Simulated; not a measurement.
# NaVSe₂: which moments are parallel?

NaVSe₂ (space group R3̄m, No. 166). Collinear spins, PBEsol+U. Red arrows stand for moments up, blue ones for moments down; the arrows' direction in space is only a way to draw them. Other atoms are drawn small. Thin lines mark a cell that repeats in the calculation.

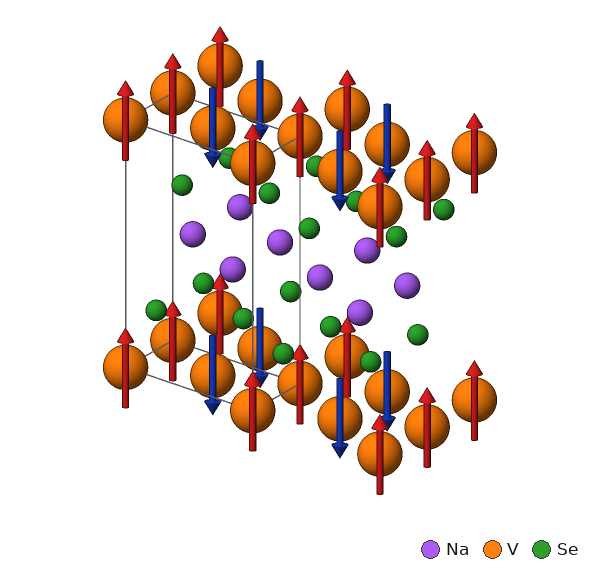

The V atoms carry 1.92 μB each, as the program attributes them to the atoms. Counted once each, as many moments point up as down, so the order is antiferromagnetic; the picture shows some atoms more than once. Seen from any one V atom, of the 6 V at 3.76 Å, 2 are parallel and 4 antiparallel; of the 6 V at 6.52 Å, 2 are parallel and 4 antiparallel. Whether this order is the lowest in energy takes runs of other orders to tell.

Cost of the run (SCF, PBEsol+U, spin-polarised, NaVSe2, 8 atoms, k-mesh 8×8×4, cutoff 420 eV): 99 s of wall time on 4 threads of Arm Neoverse V1, shared host.
